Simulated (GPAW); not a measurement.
# The Zn K absorption edge of ZnAg beside the emission into the same level

ZnAg, cubic, space group Pm3̄m (No. 221), a = 3.156 Å. Nearest to the absorbing atom are eight Ag at 2.73 Å and six Zn at 3.16 Å. GPAW gave the spectrum, with LDA and dipole transitions into the empty bands. The core level stays filled, so the final states are those of the ground state. Each line is drawn as a Gaussian of 1.67 eV full width that widens to 3.5 eV at 25 eV.

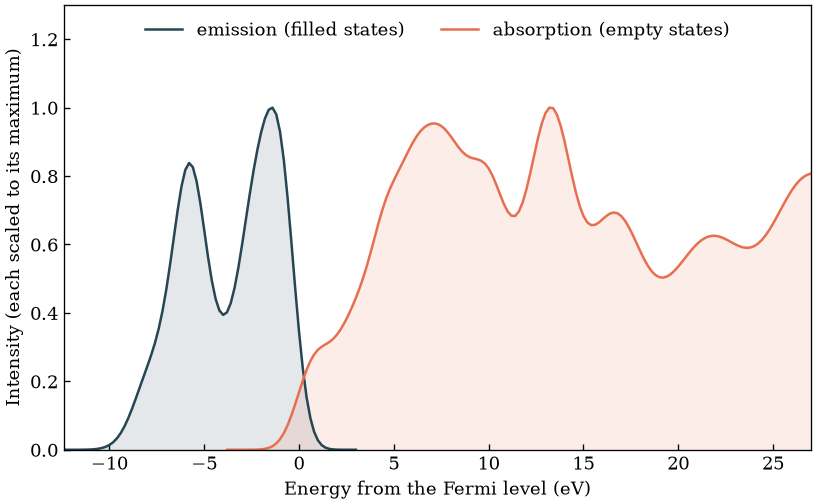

The emission is strongest 1.5 eV below the Fermi level, the absorption 13.3 eV above it. There is no gap on the mesh used, so the filled and empty parts meet. Both parts show the p character at the Zn atom: emission that of the filled bands, absorption that of the empty ones. Such bands belong to the neighbours as well. The missing core hole would change the absorption, in the first few eV most of all.

Unless a measurement is named, the values are calculated.

Measured cost of the runs behind these results (GPAW, LDA, ZnAg, 2 atoms, cutoff 430 eV), all on 4 MPI ranks of Intel Xeon Platinum 8488C (Sapphire Rapids), shared host:

| run | k-mesh | spectrum's k-mesh | empty bands | wall time |
| --- | --- | --- | --- | --- |
| SCF | 8×8×8 | – | – | 5.2 s |
| core-level spectrum | 11×11×11 | 8×8×8 | 22 | 11 s |
